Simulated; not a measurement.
# C_Si (+2) in a 54-atom cell of SiC (F-43m), part 2 of 2

One charge state (+2) of a antisite in SiC (F-43m), run in a cell of 54 host atoms with 1 Si taken out and 1 C put in.

Plane-wave PAW DFT, r2SCAN; relaxation and single points of a defect supercell at fixed charge in a uniform background.

So far. Step 2 (Relaxing the atoms, r2SCAN): Among the atoms that came to bonding distance: C18–C35 1.70 Å (from 1.89); C30–C35 1.69 Å (from 1.89); C36–C35 1.66 Å (from 1.89).

### Step 3. Levels and charges at this geometry

Level of this step: plane-wave PAW DFT, r2SCAN; single point of a charged defect supercell on the structure relaxed with r2SCAN.

This run also reports how far each state near the gap is spread.

The input, qp2.point/input.yaml:

```yaml
crystal:
  checkpoint: "../qp2.relax.run"
  host: checkpoint
total_charge: 2
basis:
  ecutwfc: 500
  xc_grid: 2
hamiltonian:
  xc: r2scan
kpoints:
  mp_grid: { grid: [2, 2, 2], shift: [0.5, 0.5, 0.5] }
scf:
  occupations: { method: fixed }
  max_iter: 60
output:
  forces: true
  eigenvalues: true
  charged_corrections:
    epsilon: 7.01
    static_epsilon: 10.34
    defect_position: [0.333333, 0.666667, 0.666667]
  eigenstates: { localisation: true }
  populations: true
checkpoint:
  read: "../qp2.relax.run"
  write: "../qp2.point.run"
  compress: false
  write_wavefunctions: false
  write_every: 100000
```

The run is started by

```console
$ dft run input.yaml --threads 4 --pin off --max-ram 7536MiB --backend cpu --events-out ev --progress --plain --runs-dir out
```

Numbers of over 12 decimals in the logs are rounded to 6 here.

Output:

```text
[...]
crystal.checkpoint: the structure is that of <dir>, a `relax` run, at its step 10: its result, under r2scan at a charge of 2 e; 54 atoms read, 0 with a starting moment; crystal.structure_sha256 for this input is
[...]
Crystal: 54 atoms, lattice volume = 558.130 Å³
Basis set: ecut = 500 eV, 14163 PW (Γ), exchange–correlation on 144×144×144 points (8 copies of the dense FFT grid, shifted against one another)
Bands: 161, of which v1, the nominal top of the filled ones, is band 107 counted from 1 (106 counted from 0)
Symmetry: 1 space group operations
[...]
k-points: 4 of 8 (time reversal used)
[...]
SCF iter   1: F=—  HF=-23692.673446 eV  |F-HF|=—  |Δ(HF+E_count)|=         —  Δρ=2.99e-6  dr2=3.10e-8  dr2_τ=6.06e-10  ethr=4.59e-11  ⟨swp⟩=3.0  Hψ=1510  notcnv=0
[...]
SCF iter   2: F=-23692.673446 eV  HF=-23692.673446 eV  |F-HF|=6.33e-9  |Δ(HF+E_count)|=   1.12e-8  Δρ=1.79e-6  dr2=1.16e-8  dr2_τ=1.88e-10  ethr=1.45e-11  ⟨swp⟩=3.0  Hψ=1267  notcnv=0
SCF 1 converged in 2 iterations: F = -23692.673446 eV  dr2 = 1.16e-8
[...]
SCF converged after 2 iterations
Free energy (F): -23692.673446 eV
[...]
Internal energy: -23692.673446 eV  (E = F + TS)
E sigma→0 (E₀):  -23692.673446 eV
Fermi energy:    9.161767 eV
[...]
--- Forces (eV/Å), atoms counted from 1 ---
  atom   1  Si    -0.00118103     0.00124263    -0.00112722
  atom   2  C      0.00005452    -0.00059549    -0.00015749
  [... 14 atoms left out ...]
  atom  17  Si     0.00187130    -0.00043836    -0.00116251
  atom  18  C      0.00082649    -0.00022868    -0.00125749
  [... 10 atoms left out ...]
  atom  29  Si    -0.00033970    -0.00016805    -0.00034377
  atom  30  C     -0.00387305     0.00550193    -0.00380648
  [... 2 atoms left out ...]
  atom  33  Si    -0.00038229    -0.00165396    -0.00120527
  atom  34  C      0.00260983     0.00591648    -0.00217816
  atom  35  C     -0.00154980    -0.00830012     0.00197176
  atom  36  C      0.00251210     0.00436041     0.00219813
  [... 10 atoms left out ...]
  atom  47  Si     0.00110497    -0.00232134    -0.00014248
  [... 3 atoms left out ...]
  atom  51  Si    -0.00009848    -0.00087337     0.00307921
  [... 3 atoms left out ...]
  max |Σ_I F_I| component: 2.72e-3 eV/Å
--- Charged-cell corrections in eV (Makov–Payne, q = +2.000 e, ε = 7.010 of the electrons, 10.340 with the ions) ---
[...]
E_corr1          = +1.441202  (monopole, q²α_M/2εL)
  F Makov-Payne    = n/a  (the rows are of the electrons' constant alone; dft place-levels tells what screens the charge)
[...]
--- Band table (eV) ---
[...]
[... further k-points left out ...]
--- Löwdin populations: 54 sites ---
  site symbol       q [e]
     0     Si      2.8690
     1      C      4.9817
  [... 14 atoms left out ...]
    16     Si      2.9009
    17      C      4.6761
  [... 10 atoms left out ...]
    28     Si      2.9012
    29      C      4.6746
  [... 2 atoms left out ...]
    32     Si      2.8998
    33      C      4.6839
    34      C      3.8750
    35      C      4.6575
  [... 10 atoms left out ...]
    46     Si      2.8998
  [... 3 atoms left out ...]
    50     Si      2.8986
  [... 3 atoms left out ...]
  spilling = 0.009619 (of n_electrons = 214.000000)
```

Wall time 22 s (4 threads of Arm Neoverse V1, shared host); peak memory 2.3 GiB; 86 s of CPU time.

States next to the filling edge at the first k-point, on the run's own zero (eigenstates.tsv). The participation number counts the atoms that a state is spread over, of 54; bands count from 0.

```tsv
spin	band	energy (eV)	occupation	participation	largest share on	share
both	101	8.413	2.00	34.5	C40	0.08
both	102	8.436	2.00	37.2	C30	0.05
both	103	8.450	2.00	41.3	C30	0.04
both	104	8.621	2.00	39.4	C36	0.05
both	105	8.652	2.00	39.5	C36	0.05
both	106	9.162	2.00	40.2	C36	0.04
both	107	9.200	0.00	39.8	C36	0.04
both	108	12.090	0.00	49.1	C35	0.03
both	109	12.143	0.00	49.8	Si33	0.03
both	110	12.148	0.00	49.7	Si13	0.03
both	111	12.386	0.00	36.2	C35	0.08
```

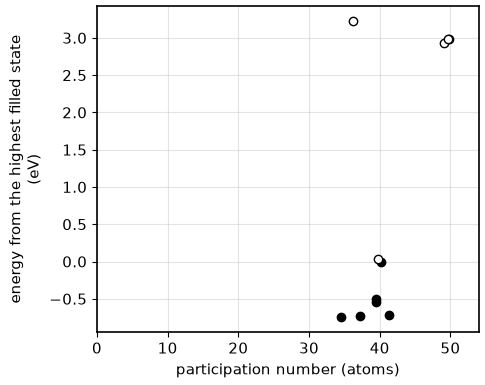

States next to the filling edge at the first k-point: energy against spread. Filled marks are occupied, open marks empty.

Valence electrons by atom (Löwdin), nearest atoms first, with the excess over far atoms of the same element, which can also hold differences between inequivalent host sites (the log counts sites from 0):

```tsv
atom	distance from the centre (Å)	electrons	excess
C35	0.02	3.875	-1.096
C36	1.68	4.658	-0.313
C30	1.69	4.675	-0.296
C18	1.69	4.676	-0.295
C34	1.70	4.684	-0.287
Si33	3.04	2.900	0.027
Si29	3.04	2.901	0.029
Si17	3.04	2.901	0.029
```

From the caveats of place-levels on the r2SCAN run of this state at a 2×2×2 shifted mesh, each cut to its opening words:

- charge +2: it parts from the run at its places by a charge that spreads by about 3 Å along one vector (1.3 Å or more is wide), by its potential at epsilon 7.01, taken for [...]
- charge +2: a band-filling correction moves a carrier to the host's band edge, which changes its energy by -0.690 eV
- charge +2: its alignment with the host at atomic sites is doubtful: the mean over the far sites moves by -0.1208 eV from their farther parts to their nearer, more than [...]
- charge +2: filled levels lie above empty ones at the fixed electron count

### Step 4. Results

```yaml
charge: +2
total_moment: none, the run has no spin polarisation
energy_gained_in_the_first_finished_relaxation_of_this_state_as_set_up: 3.18 eV, from the randomly displaced start
largest_displacement_from_the_ideal_sites: 0.21 Å
neighbours_of_c35: C 1.66, C 1.69, C 1.70, C 1.72, Si 3.04, Si 3.04, Si 3.04, Si 3.04, Si 3.04, Si 3.05, Si 3.05, Si 3.05, Si 3.05, Si 3.05 Å
move_of_c35_off_its_site: 0.02 Å
states_at_the_filling_edge: highest filled above lowest empty
```

In words: At charge +2 the cell relaxes by 3.18 eV from its start (a figure that depends in part on that start) in its first finished relaxation; after the last one (r2SCAN) atoms stand up to 0.21 Å from the ideal sites. place-levels (r2SCAN) holds charge +2 at 0 μB (lowest) and 2 μB (0.14 eV over the lowest), and puts (+2/+1) at 0.00 eV (with band filling) (no change of the lowest state) above the valence top, with a gap of 1.71 eV. The energy fell by 3.178 eV from the randomly displaced start; against the sites as typed, C36 ends farthest off, by 0.21 Å, once the mean shift is taken out. Against a neutral run at the same places, place-levels reads the difference in charge as wide (2.97 Å where it is widest against the cell, wide from 1.31 Å); the carrier so read can be that of either run. Under r2SCAN at a 2×2×2 shifted mesh, the highest filled level lies above the lowest empty one, over k-points or spin channels, which fixed occupations don't describe. Under r2SCAN at a 2×2×2 shifted mesh, the place-levels run that reads this state adds a band-filling term of -0.69 eV, which it does where it finds carriers beyond a band edge of the host. Keep in mind: r2SCAN makes the gap too small and tends to spread out bound carriers.

[Logs are printed without paths, hosts, clocks, repeated set-up lines and the standing remarks that a program may print on its own settings, such as how far it seeks lower states.]

[Hosts, paths, dates, database ids (printed as entryN), source tags and the programs' standing remarks are cut or masked in the printed files.]

[A defect's name tells the site on which it was built; relaxed atoms can leave that site.]

[For some hosts the program warned that the k-mesh of the response run may be too coarse for force constants and the static dielectric constant; such warnings are not shown here.]
